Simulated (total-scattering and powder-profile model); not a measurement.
# How small crystallites broaden the lines of SiO₂

SiO₂ in the cubic space group Ia3̄; a = 8.447 Å (computed by DFT). The lines were simulated for Co Kα₁ and Kα₂ radiation with everything equal but the crystallites: large ones, ones of 50 nm and 5 nm, and ones with a microstrain of 0.2 %. The left panel shows the shape that the simulation gives one line, without its neighbours; the right one shows the widths of all lines. All widths are those of the Kα₁ line alone; the Kα₂ line beside it widens the peak that is measured.

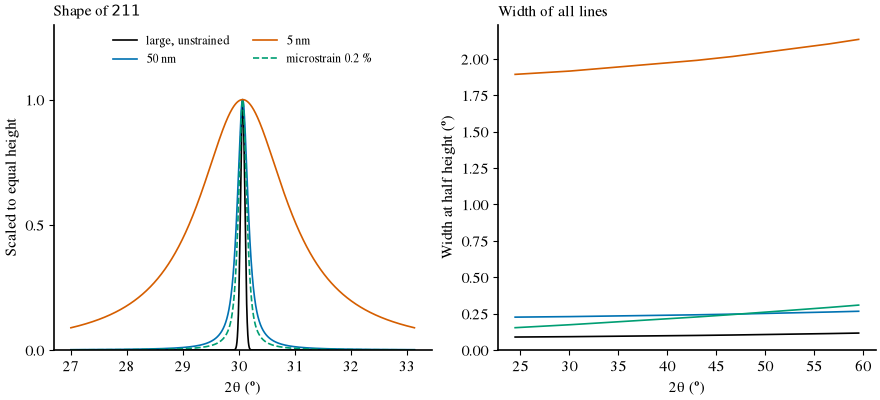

(211) at 30.1° is 0.091° wide for large, unstrained crystallites, which is the instrument's share, and 1.916° for crystallites of 5 nm. Scherrer's formula D = 0.9λ/(β cos θ), with the difference of 1.824° as β, gives 5.2 nm, close to the 5 nm put in. Microstrain, a spread of the lattice constants, broadens lines by 4ε tan θ and so acts most at high angles (0.153° to 0.308° wide over this range at 0.2 %), while the size broadens them by 1/cos θ, nearly evenly at low angles. That difference tells the two apart. This is not the usual form of SiO₂, which has the space group P3₁21.
